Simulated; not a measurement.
## Electronic structure of Nd in real space

```
Nd
1.0
     5.24434    0.00000    0.00000
     0.00000    5.24434    0.00000
     0.00000    0.00000    5.24434
Nd
4
Direct
  0.00000 0.00000 0.00000
  0.50000 0.50000 0.00000
  0.50000 0.00000 0.50000
  0.00000 0.50000 0.50000
```

Space group Fm-3m; a structure from a database of computed crystals, not necessarily the ambient phase; the SCF solution may not be the lowest one; no Hubbard U on the f states and no spin–orbit coupling; the program warned that a lower state may break the symmetry and an open shell was started evenly filled; spin-polarised.

Method: Kohn-Sham DFT of a periodic cell, PBE, built-in PAW.

Core electrons are frozen (PAW), and the valence fields are smoothed inside the atomic spheres.

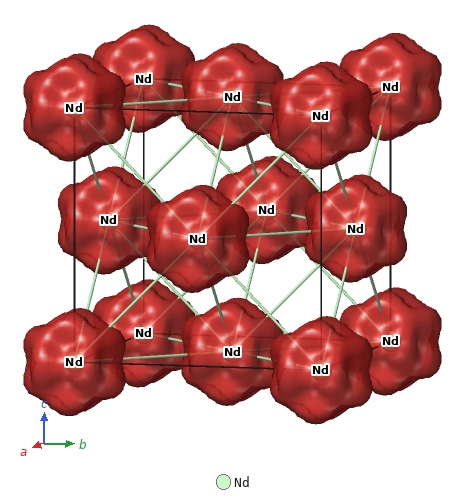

Figure 1. Isosurface of the spin density (up minus down) at +0.08 e/Å³ (red), seen slightly off an axis. Sticks mark near contacts.

### Which atoms carry the moments, and with what signs?

The spin density sits on Nd: +3.7 μB (×4) in one cell of 4 atoms: parallel moments, as they must be, since the calculation's own cell holds one magnetic site. The cell of the calculation (1 atoms) carries 4.0 μB of net spin moment.

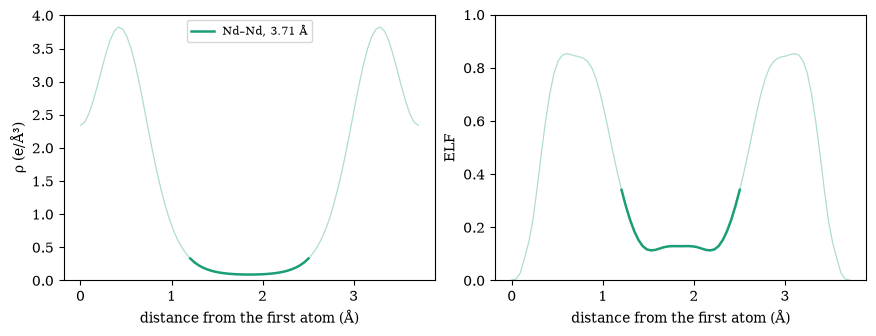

Figure 2. Valence pseudo-density and electron localisation function along straight lines between neighbouring atoms. Thin, pale parts lie inside the atomic spheres.

### What can be read from the curves?

Nd–Nd (3.71 Å): ρ at the midpoint is about 0.09 e/Å³; the ELF is about 0.15 at the midpoint (no shared electron pair shows on this line).

Time and hardware: a run of the PBE single point behind this took 20 s on one thread of Intel Xeon at 2.3 GHz, with a peak memory of 0.34 GiB. Command: `dft run input.yaml --threads 1 --pin off --max-ram 3584MiB --backend cpu --events-out ev --progress --plain --runs-dir out`. The host was shared with other jobs. The program was a development build.
